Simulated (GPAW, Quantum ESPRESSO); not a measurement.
**TiS2 (P-3m1): the Ti L₃ absorption edge**

Do two independent programs agree on the Ti L₃ edge of TiS2 (P-3m1)? The same cell and functional are run with XSpectra and with GPAW.

Calculated with Quantum ESPRESSO 7.5; core-hole supercells, plane-wave PAW PBE (first program; GPAW 26.7.0 follows as the second).

The database entry behind the starting cell is an old determination (1949), so it need not match the best structure at ambient conditions.

## (1) Starting point

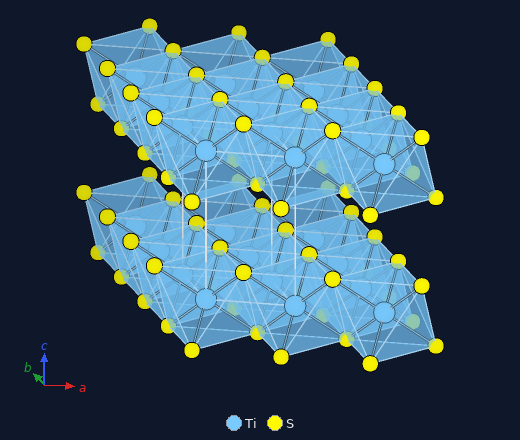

Start, viewed slightly off an axis; titanium blue, sulfur yellow. 2×3×1 cells are drawn. Some periodic images of atoms are drawn too.

## (2) The field without a hole (Quantum ESPRESSO)

The ground state comes first: it tells whether the system has a gap, which decides how the excited electron is treated.

scf.in reads:

```
&control
   calculation='scf', prefix='x', pseudo_dir='../pp', outdir='tmp', tprnfor=.true.
/
&system
   ibrav=0, nat=3, ntyp=2, nbnd=12
   ecutwfc=40, ecutrho=330
   occupations='smearing', smearing='mv', degauss=0.015
/
&electrons
   conv_thr=3.0e-08, electron_maxstep=120
   mixing_beta=0.5
/
ATOMIC_SPECIES
Ti3 1.0 Ti.pbe-nx-kjpaw.UPF
S 1.0 S.pbe-nl-kjpaw.UPF
CELL_PARAMETERS angstrom
  3.41200000 0.00000000 0.00000000
  -1.70600000 2.95487868 0.00000000
  0.00000000 0.00000000 5.69500000
ATOMIC_POSITIONS crystal
Ti3  0.00000000 0.00000000 0.00000000
S    0.66666667 0.33333333 0.75000000
S    0.33333333 0.66666667 0.25000000
K_POINTS automatic
9 9 5 0 0 0
```

Ti.pbe-nx-kjpaw.ld1.in reads:

```
&input
   title='Ti', zed=22., rel=1, iswitch=3, dft='PBE',
   config='[Ar] 4s2 4p0 3d2'
/
&inputp
   file_pseudopw='Ti.pbe-nx-kjpaw.UPF', author='',
   lpaw=.true.,
   pseudotype=3,
   lloc=-1,
   rcloc=2.55,
   which_augfun='PSQ',
   rmatch_augfun_nc=.true.,
   nlcc=.true.,
   new_core_ps=.true.,
   rcore=1.3,
   tm=.true.,
   lgipaw_reconstruction=.true., use_paw_as_gipaw=.true.
/
6
4S  1  0  2.00  0.00  2.00  2.75  0.0
4S  1  0  0.00  3.00  2.00  2.75  0.0
4P  2  1  0.00  0.00  2.00  2.75  0.0
4P  2  1  0.00  3.00  2.00  2.75  0.0
3D  3  2  2.00  0.00  1.20  2.30  0.0
3D  3  2  0.00  0.30  1.20  2.30  0.0
```

S.pbe-nl-kjpaw.ld1.in reads:

```
&input
   title='S', zed=16., rel=1, iswitch=3, dft='PBE',
   config='[Ne] 3s2 3p4 3d-1'
/
&inputp
   file_pseudopw='S.pbe-nl-kjpaw.UPF', author='',
   lpaw=.true.,
   pseudotype=3,
   lloc=2,
   which_augfun='PSQ',
   rmatch_augfun_nc=.true.,
   nlcc=.true.,
   new_core_ps=.true.,
   rcore=1.5,
   tm=.true.,
   lgipaw_reconstruction=.true., use_paw_as_gipaw=.true.
/
5
3S  1  0  2.00  0.00  1.50  1.70  0.0
3S  1  0  0.00  6.00  1.50  1.70  0.0
3P  2  1  4.00  0.00  1.50  1.70  0.0
3P  2  1  0.00  3.00  1.50  1.70  0.0
3D  3  2  0.00  1.50  1.60  1.60  0.0
```

On the command line:

```bash
OMP_NUM_THREADS=1 mpirun --oversubscribe --bind-to none -np 4 pw.x -nk 4 -in scf.in > scf.out
```

The program printed:

```text
     [... banner and references ...]
using ibrav=0 with symmetry is DISCOURAGED, use correct ibrav instead

     G-vector sticks info
     --------------------

     Using Slab Decomposition

     bravais-lattice index     =            0
     lattice parameter (alat)  =       6.4477  a.u.
     unit-cell volume          =     387.4708 (a.u.)^3
     number of atoms/cell      =            3
     number of atomic types    =            2
     number of electrons       =        16.00
     number of Kohn-Sham states=           12
     kinetic-energy cutoff     =      40.0000  Ry
     charge density cutoff     =     330.0000  Ry
     scf convergence threshold =      3.0E-08
     mixing beta               =       0.5000
     number of iterations used =            8  plain     mixing
     Exchange-correlation= SLA  PW   PBX  PBC
                           (   1   4   3   4   0   0   0)

     celldm(1)=   6.447746  celldm(2)=   0.000000  celldm(3)=   0.000000
     celldm(4)=   0.000000  celldm(5)=   0.000000  celldm(6)=   0.000000

     crystal axes: (cart. coord. in units of alat)
               a(1) = (   1.000000   0.000000   0.000000 )
               a(2) = (  -0.500000   0.866025   0.000000 )
               a(3) = (   0.000000   0.000000   1.669109 )

     reciprocal axes: (cart. coord. in units 2 pi/alat)
               b(1) = (  1.000000  0.577350 -0.000000 )
               b(2) = (  0.000000  1.154701  0.000000 )
               b(3) = (  0.000000 -0.000000  0.599122 )

     PseudoPot. #1 for Ti:     Pseudo is Projector augmented-wave + core cor, Zval =  4.0

     ../pp/S.pbe-nl-kjpaw.UPF
     Pseudo is Projector augmented-wave + core cor, Zval =  6.0
     Shape of augmentation charge: PSQ
     Using radial grid of 1151 points,  4 beta functions with:
                l(1) =   0
                l(2) =   0
                l(3) =   1
                l(4) =   1
     Q(r) pseudized with 0 coefficients

     atomic species   valence    mass     pseudopotential
     Ti3               4.00     1.00000     Ti( 1.00)
     S                 6.00     1.00000     S ( 1.00)

     12 Sym. Ops., with inversion, found

   Cartesian axes

     site n.     atom                  positions (alat units)
         1        Ti3    tau(   1) = (   0.0000000   0.0000000   0.0000000  )
         2        S      tau(   2) = (   0.5000000   0.2886751   1.2518318  )
         3        S      tau(   3) = (  -0.0000000   0.5773503   0.4172773  )

     number of k points=    50  Marzari-Vanderbilt smearing, width (Ry)=  0.0150
                       cart. coord. in units 2pi/alat
        k(    1) = (   0.0000000   0.0000000   0.0000000), wk =   0.0049383
        k(    2) = (   0.0000000   0.0000000   0.1198244), wk =   0.0098765
        k(    3) = (   0.0000000   0.0000000   0.2396488), wk =   0.0098765
        k(    4) = (   0.0000000   0.1283001   0.0000000), wk =   0.0296296
        k(    5) = (   0.0000000   0.1283001   0.1198244), wk =   0.0296296
[...]
k(   48) = (  -0.1111111   0.4490502  -0.2396488), wk =   0.0592593
        k(   49) = (  -0.2222222   0.5132002  -0.1198244), wk =   0.0592593
        k(   50) = (  -0.2222222   0.5132002  -0.2396488), wk =   0.0592593

     Dense  grid:    39285 G-vectors     FFT dimensions: (  40,  40,  64)

     Smooth grid:    13225 G-vectors     FFT dimensions: (  25,  25,  45)

     Initial potential from superposition of free atoms

     starting charge      15.9985, renormalised to      16.0000
     Starting wfcs are   17 randomized atomic wfcs
     Checking if some PAW data can be deallocated...

     per-process dynamical memory:    36.2 Mb

     Self-consistent Calculation

     iteration #  1     ecut=    40.00 Ry     beta= 0.50
     Davidson diagonalization with overlap
     ethr =  1.00E-02,  avg # of iterations =  2.0

     WARNING: integrated charge=    16.00012429, expected=    16.00000000

[...]
iteration #  9     ecut=    40.00 Ry     beta= 0.50
     Davidson diagonalization with overlap
     ethr =  5.27E-09,  avg # of iterations =  3.1

     total energy              =    -220.45603370 Ry
     estimated scf accuracy    <       0.00000037 Ry

     iteration # 10     ecut=    40.00 Ry     beta= 0.50
     Davidson diagonalization with overlap
     ethr =  2.33E-09,  avg # of iterations =  1.3

     total energy              =    -220.45603371 Ry
     estimated scf accuracy    <       0.00000007 Ry

     iteration # 11     ecut=    40.00 Ry     beta= 0.50
     Davidson diagonalization with overlap
     ethr =  4.36E-10,  avg # of iterations =  1.9

     End of self-consistent calculation

          k = 0.0000 0.0000 0.0000 (  1677 PWs)   bands (ev):

    -7.5433  -5.8893   0.8835   3.4490   3.4490   6.2166   6.3163   6.3163
     6.6965   6.6965   7.1118   9.6372

          k = 0.0000 0.0000 0.1198 (  1678 PWs)   bands (ev):

    -7.4471  -6.0627   1.2577   3.4642   3.4642   5.3809   6.2523   6.2523
     6.6912   6.6912   7.4533   9.7391

          k = 0.0000 0.0000 0.2396 (  1672 PWs)   bands (ev):

    -7.2241  -6.4025   2.1360   3.4897   3.4897   4.1161   6.1541   6.1541
     6.6809   6.6809   7.6679   9.9050

          k = 0.0000 0.1283 0.0000 (  1683 PWs)   bands (ev):

    -7.4025  -5.8556   1.0624   3.1944   3.4993   5.2401   5.7235   6.1746
     6.8410   7.2235   7.3699   9.4061

          k = 0.0000 0.1283 0.1198 (  1661 PWs)   bands (ev):

    -7.3102  -6.0146   1.3923   3.2002   3.4886   5.0742   5.6040   5.7575
     6.8493   7.2293   7.7114   9.4674

[...]
k = 0.3333 0.5774 0.0000 (  1668 PWs)   bands (ev):

[...]
k = 0.3333 0.5774 0.1198 (  1650 PWs)   bands (ev):

[...]
k = 0.3333 0.5774 0.2396 (  1653 PWs)   bands (ev):

[...]
k = 0.0000 0.1283-0.1198 (  1661 PWs)   bands (ev):

[...]
k = 0.0000 0.1283-0.2396 (  1663 PWs)   bands (ev):

[...]
k = 0.0000 0.2566-0.1198 (  1669 PWs)   bands (ev):

[...]
k = 0.0000 0.2566-0.2396 (  1658 PWs)   bands (ev):

[...]
k = 0.0000 0.3849-0.1198 (  1661 PWs)   bands (ev):

[...]
k = 0.0000 0.3849-0.2396 (  1659 PWs)   bands (ev):

[...]
k = 0.0000 0.5132-0.1198 (  1646 PWs)   bands (ev):

[...]
k = 0.0000 0.5132-0.2396 (  1657 PWs)   bands (ev):

[...]
k =-0.1111 0.3208-0.1198 (  1663 PWs)   bands (ev):

[...]
k =-0.1111 0.3208-0.2396 (  1662 PWs)   bands (ev):

[...]
k =-0.1111 0.4491-0.1198 (  1648 PWs)   bands (ev):

[...]
k =-0.1111 0.4491-0.2396 (  1647 PWs)   bands (ev):

    -5.9453  -5.8872   1.4148   1.9073   3.4086   3.6654   4.2393   4.4765
     6.7827   7.6618   7.9868   9.3720

          k =-0.2222 0.5132-0.1198 (  1645 PWs)   bands (ev):

    -5.7870  -5.7038   1.5526   2.0782   2.8835   3.4025   3.7355   4.0344
     7.2799   7.7052   7.9399   9.1787

          k =-0.2222 0.5132-0.2396 (  1651 PWs)   bands (ev):

    -5.7736  -5.7094   1.4968   1.8457   3.0132   3.2963   3.9702   4.2160
     7.1528   7.6365   7.8811   9.3418

     the Fermi energy is     6.2393 ev

!    total energy              =    -220.45603372 Ry
     total all-electron energy =     -3304.690619 Ry
     estimated scf accuracy    <          1.6E-09 Ry
     smearing contrib. (-TS)   =      -0.00036860 Ry
     internal energy E=F+TS    =    -220.45566512 Ry

     The total energy is F=E-TS. E is the sum of the following terms:
     one-electron contribution =       7.54525584 Ry
     hartree contribution      =       5.87896726 Ry
     xc contribution           =     -30.68975540 Ry
     ewald contribution        =     -47.09542176 Ry
     one-center paw contrib.   =    -156.09471105 Ry

     convergence has been achieved in  11 iterations

     Forces acting on atoms (cartesian axes, Ry/au):

     atom    1 type  1   force =     0.00000000    0.00000000    0.00000000
     atom    2 type  2   force =    -0.00000000   -0.00000000    0.00116861
     atom    3 type  2   force =    -0.00000000   -0.00000000   -0.00116861

     Total force =     0.001653     Total SCF correction =     0.000015

     XML data file, charge density, pseudopotentials, collected wavefunctions

=------------------------------------------------------------------------------=
   JOB DONE.
=------------------------------------------------------------------------------=
```

Wall time 6.5 s (4 MPI ranks of Intel Xeon Platinum 8375C at 2.90GHz (Ice Lake), shared host); peak memory 0.1 GiB.

Absorbing atoms carry a label of their own (element plus a letter or digit), as the spectrum program needs them as separate species.

The mesh shows no gap, so the system is treated as a metal and the core electron is put at the Fermi level (neutral cell).

## (3) Spectrum without a core hole, Ti atom 1 (Quantum ESPRESSO)

This cheap baseline ignores the attraction of the hole: it shows the absorber's empty states as they are in the ground state.

The absorber has 6 S at 2.43 Å (octahedral, site symmetry -3m).

xspectra.in reads:

```
&input_xspectra
   calculation='xanes_dipole', edge='L3'
   prefix='x', outdir='tmp', xiabs=1, xe0=6.2393
   xonly_plot=.false., x_save_file='xanes.sav'
   xniter=3000, xcheck_conv=20, xerror=0.005
   xcoordcrys=.false., xepsilon(1)=1, xepsilon(2)=0, xepsilon(3)=0
/
&plot
   xnepoint=413, xemin=-10, xemax=45, terminator=.true., cut_occ_states=.true.
   xgamma=0.4
/
&pseudos
   filecore='../Ti.wfc'
/
&cut_occ
   cut_desmooth=0.1, cut_stepl=0.05, cut_stepu=0.05, cut_ierror=1e-5
/
10 10 5 0 0 0
```

On the command line:

```bash
OMP_NUM_THREADS=1 mpirun --oversubscribe --bind-to none -np 4 xspectra.x -nk 4 -in xspectra.in > xspectra.out
```

The program printed:

```text
     [... banner and references ...]
Reading input_file

     calculation: xanes_dipole

     xepsilon  [cartesian coordinates]:   1.000000   0.000000   0.000000

     xonly_plot: FALSE
        => complete calculation: Lanczos + spectrum plot

     filecore (core-wavefunction file): ../Ti.wfc

     main plot parameters:
        cut_occ_states: TRUE
        gamma_mode:  constant
        -> using xgamma [eV]:  0.40
        xemin [eV]: -10.00
        xemax [eV]:  45.00
        xnepoint:  413
        xe0 [eV]:   6.239300 (energy zero read in input file)

[...]
Results of STEP 1 successfully written in x_save_file
     x_save_file name:
     ->  xanes.sav
     x_save_file version:  2

     ... End STEP 1 ...

     ... Begin STEP 2 ...

     The spectrum is calculated using the following parameters:
        xe0 [eV]:    6.2393
        the occupied states are elimintate from the spectrum
        xemin [eV]: -10.00
        xemax [eV]:  45.00
        xnepoint:  413
        constant broadening parameter [eV]:    0.400
        Core level energy [eV]:  -453.8
         (from electron binding energy of neutral atoms in X-ray data booklet)

     Cross-section successfully written in xanes.dat

     ... End STEP 2 ...

                                END JOB XSpectra
```

Elapsed: 2 min, on 4 MPI ranks; peak memory 0.11 GiB.

The Ti L₃ spectrum, Ti atom 1, no core hole (energy from the energy zero of the input (xe0, at the border of filled and empty states); intensity scaled to a mean of 1 over the first 20 eV; the points at xe0, where the cut of filled states can leave a spike, are interpolated; polarised curves are means over the symmetry-equivalent atoms):

| E (eV) | isotropic | ε ⊥ c | ε ∥ c |
| --- | --- | --- | --- |
| -2.0 | 0.15 | 0.15 | 0.16 |
| -0.5 | 0.55 | 0.53 | 0.58 |
| 1.0 | 3.52 | 3.60 | 3.36 |
| 2.5 | 2.41 | 2.32 | 2.58 |
| 4.0 | 2.14 | 2.07 | 2.26 |
| 5.5 | 0.31 | 0.30 | 0.31 |
| 7.0 | 0.34 | 0.36 | 0.29 |
| 8.5 | 0.57 | 0.60 | 0.52 |
| 10.0 | 0.64 | 0.64 | 0.64 |
| 11.5 | 0.55 | 0.54 | 0.57 |
| 13.0 | 0.39 | 0.41 | 0.37 |
| 14.5 | 0.28 | 0.28 | 0.27 |
| 16.0 | 0.27 | 0.27 | 0.28 |
| 17.5 | 0.23 | 0.22 | 0.25 |
| 19.0 | 0.23 | 0.24 | 0.21 |
| 20.5 | 0.26 | 0.25 | 0.28 |
| 22.0 | 0.28 | 0.27 | 0.30 |
| 23.5 | 0.29 | 0.30 | 0.25 |
| 25.0 | 0.23 | 0.22 | 0.24 |
| 26.5 | 0.23 | 0.23 | 0.23 |
| 28.0 | 0.25 | 0.25 | 0.24 |
| 29.5 | 0.20 | 0.20 | 0.20 |
| 31.0 | 0.17 | 0.16 | 0.18 |

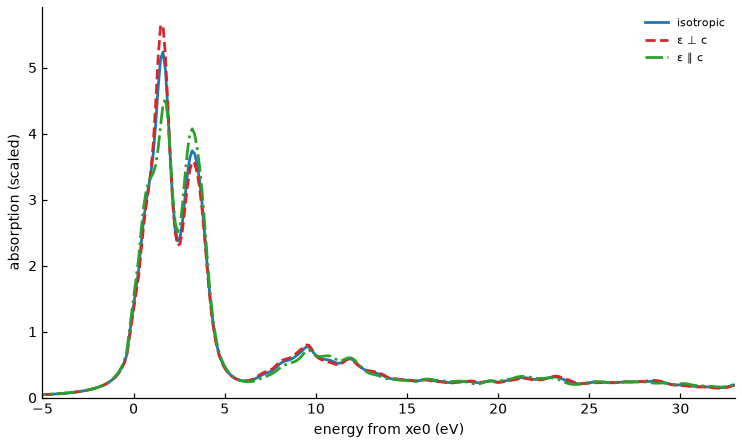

The Ti L₃ edge, Ti atom 1, no core hole: main maxima at 1.6, 3.2 and 9.5 eV.

Main maxima below 30 eV (height): 1.6 eV (5.24), 3.2 eV (3.74) and 9.5 eV (0.77). At an L edge the dipole rule selects empty d (and weakly s) states on the absorber, and the strong line at the onset measures the empty part of its d band. 2p–3d multiplets, which reshape such L edges, aren't in a one-electron spectrum.

## (4) Another broadening

The final state's lifetime shortens with energy, so measured features broaden above the edge; the saved Lanczos coefficients are redrawn with a width that grows.

xspectra_plot.in reads:

```
&input_xspectra
   calculation='xanes_dipole', edge='L3'
   prefix='x', outdir='tmp', xiabs=1, xe0=6.2393
   xonly_plot=.true., x_save_file='xanes.sav'
   xniter=3000, xcheck_conv=20, xerror=0.005
   xcoordcrys=.false., xepsilon(1)=1, xepsilon(2)=0, xepsilon(3)=0
/
&plot
   xnepoint=413, xemin=-10, xemax=45, terminator=.true., cut_occ_states=.true.
   gamma_mode='variable', gamma_energy(1)=4, gamma_energy(2)=25, gamma_value(1)=0.3, gamma_value(2)=2.5
/
&pseudos
   filecore='../Ti.wfc'
/
&cut_occ
   cut_desmooth=0.1, cut_stepl=0.05, cut_stepu=0.05, cut_ierror=1e-5
/
10 10 5 0 0 0
```

On the command line:

```bash
OMP_NUM_THREADS=1 xspectra.x -in xspectra_plot.in > xspectra_plot.out
```

The program printed:

```text
     [... banner and references ...]
Reading input_file
     -------------------------------------------------------------------------

     calculation: xanes_dipole

     xonly_plot: TRUE
        => only the spectrum plot

     main plot parameters:
        cut_occ_states: TRUE
        gamma_mode:  variable
        -> first, constant up to point ( 4.00, 0.30) [eV]
        -> then, linear up to point (25.00, 2.50) [eV]
        -> finally, constant up to xemax
        xemin [eV]: -10.00
        xemax [eV]:  45.00
        xnepoint:  413
[...]
xemin [eV]: -10.00
        xemax [eV]:  45.00
        xnepoint:  413
        energy-dependent broadening parameter:
         -> first, constant up to point ( 4.00, 0.30) [eV]
         -> then, linear up to point (25.00, 2.50) [eV]
         -> finally, constant up to xemax
        Core level energy [eV]:  -453.8
         (from electron binding energy of neutral atoms in X-ray data booklet)

     Cross-section successfully written in xanes.dat

     -------------------------------------------------------------------------
                                END JOB XSpectra
     -------------------------------------------------------------------------
[key lines of the parts left out:]
Fermi level [eV]:   6.5893
```

Run time: 37 s. Hardware: 1 MPI rank; peak memory 0.13 GiB.

With a Lorentzian half width 0.3 eV up to 4 eV, rising linearly to 2.5 eV at 25 eV, the maxima are 1.6 eV (5.79), 3.2 eV (3.96) and 9.5 eV (0.63).

## (5) Reference energy of the supercell (Quantum ESPRESSO)

The photon energy needs a difference of total energies, so the cell and mesh of the coming hole run are first run without a hole.

scf.in reads:

```
&control
   calculation='scf', prefix='x', pseudo_dir='../pp', outdir='tmp', tprnfor=.true.
/
&system
   ibrav=0, nat=9, ntyp=2, nbnd=29
   ecutwfc=40, ecutrho=330
   occupations='smearing', smearing='mv', degauss=0.015
/
&electrons
   conv_thr=9.0e-08, electron_maxstep=120
   mixing_beta=0.5
/
ATOMIC_SPECIES
Ti 1.0 Ti.pbe-nx-kjpaw.UPF
S 1.0 S.pbe-nl-kjpaw.UPF
CELL_PARAMETERS angstrom
  0.00000000 -5.90975736 0.00000000
  5.11800000 -2.95487868 0.00000000
  -1.70600000 2.95487868 5.69500000
ATOMIC_POSITIONS crystal
Ti   0.00000000 0.00000000 0.00000000
Ti   0.33333333 0.33333333 0.00000000
Ti   0.66666667 0.66666667 0.00000000
S    0.91666667 0.58333333 0.75000000
S    0.25000000 0.91666667 0.75000000
S    0.58333333 0.25000000 0.75000000
S    0.75000000 0.08333333 0.25000000
S    0.08333333 0.41666667 0.25000000
S    0.41666667 0.75000000 0.25000000
K_POINTS automatic
5 5 5 0 0 0
```

On the command line:

```bash
OMP_NUM_THREADS=1 mpirun --oversubscribe --bind-to none -np 4 pw.x -nk 4 -in scf.in > scf.out
```

The program printed:

```text
     [... banner and references ...]
[banner, memory and clock lines left out]
Found identity + (  0.3333  0.3333  0.0000) symmetry
     This is a supercell, fractional translations are disabled
     using ibrav=0 with symmetry is DISCOURAGED, use correct ibrav instead

     G-vector sticks info

     bravais-lattice index     =            0
     lattice parameter (alat)  =      11.1678  a.u.
     unit-cell volume          =    1162.4125 (a.u.)^3
[...]
atom    1 type  1   force =     0.00000000    0.00000000    0.00000000
     atom    2 type  1   force =     0.00000000    0.00000000    0.00000039
     atom    3 type  1   force =     0.00000000    0.00000000   -0.00000039
[...]
atom    8 type  2   force =     0.00000355   -0.00000230   -0.00107011
     atom    9 type  2   force =    -0.00000376   -0.00000193   -0.00107011

     Total force =     0.002621     Total SCF correction =     0.000111

     XML data file, charge density, pseudopotentials, collected wavefunctions
[key lines of the parts left out:]
!    total energy              =    -661.36838688 Ry
the Fermi energy is     6.2425 ev
convergence has been achieved in  15 iterations
```

Elapsed: 43 s, on 4 MPI ranks; peak memory 0.23 GiB; 2.9 min of CPU time.

Reference energy: -134887.823 eV with the cores included.

(Part 1 of 5 ends here.)

[Banner, clock and machine lines of the logs are left out without a mark of their own.]

[Logs are printed without paths, hosts, clocks, repeated set-up lines and the standing remarks that a program may print on its own settings, such as how far it seeks lower states.]

[Hosts, paths, dates, database ids (printed as entryN), source tags and the programs' standing remarks are cut or masked in the printed files.]

[Lists of maxima count a maximum above −3 eV only where it reaches 4 % of the highest in the window and stands out from its surroundings by 2 % of it (1.5 % where it reaches 55 %); shoulders and weaker maxima are passed over, and of the rest the first, up to two pre-edge ones and the few strongest are named.]
